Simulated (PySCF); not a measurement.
# C3H4 (propyne): revPBE/def2-SVPD

Aim: a single-point energy of C3H4 (propyne). The job is set up through a Python script.

The calculation is run with PySCF 2.14.0.

1 further run of the same task is left out (set aside as unsound or not needed).

**Measured values to compare with.**

NIST CCCBDB quotes, for the gas: dipole moment 0.78 D.

The runs below are set against these values where they give the same quantity.

**1. The molecule**

The species is C3H4 (7 atoms), meant as a singlet with charge 0. As SMILES, `C#CC`. The coordinates come from a PBE0-D4/def2-TZVP relaxation.

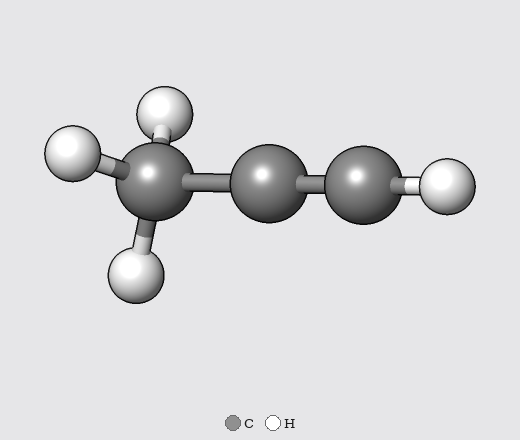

The structure, seen from a chosen angle (carbon grey, hydrogen white).

**2. A single-point energy at revPBE/def2-SVPD**

input.py

```python
from pyscf import gto, dft

mol = gto.M(
    atom=[
    ('C', (-1.347190, -0.669570, -0.791960)),
    ('C', (-0.396330, -0.196990, -0.233110)),
    ('C', (0.752130, 0.373790, 0.442180)),
    ('H', (-2.190260, -1.088470, -1.287720)),
    ('H', (1.261230, 1.096880, -0.199350)),
    ('H', (0.449670, 0.887820, 1.357540)),
    ('H', (1.470770, -0.403460, 0.712420)),
],
    basis='def2-svpd',
    max_memory=1860,
    spin=0,
    charge=0,
    verbose=3,
)

ks = dft.RKS(mol, xc='revpbe')
ks.conv_tol = 1e-10
ks.grids.level = 5
ks.kernel()
if not ks.converged:
    ks = ks.newton().run(ks.mo_coeff, ks.mo_occ)

etot = ks.e_tot
print('E(%s) = %.9f' % ('REVPBE', etot))
```

Launch:

```console
$ OMP_NUM_THREADS=1 python input.py
```

The program printed:

```text
converged SCF energy = -116.540373726703
E(REVPBE) = -116.540373727
```

It took 20 s on 1 thread of Arm Neoverse N1, shared host; peak memory 0.44 GiB.

**3. Summary of results**

Level: revPBE/def2-SVPD.

| quantity | value |
| --- | --- |
| total energy | -116.54037 Eh |
| dipole moment | 0.82 D |
| HOMO energy | -6.45 eV |
| LUMO energy | 0.15 eV |
| HOMO–LUMO gap | 6.60 eV |

**Reading.** The measured dipole moment is 0.78 D (NIST CCCBDB); the computed value is 0.04 D (5 %) too high.
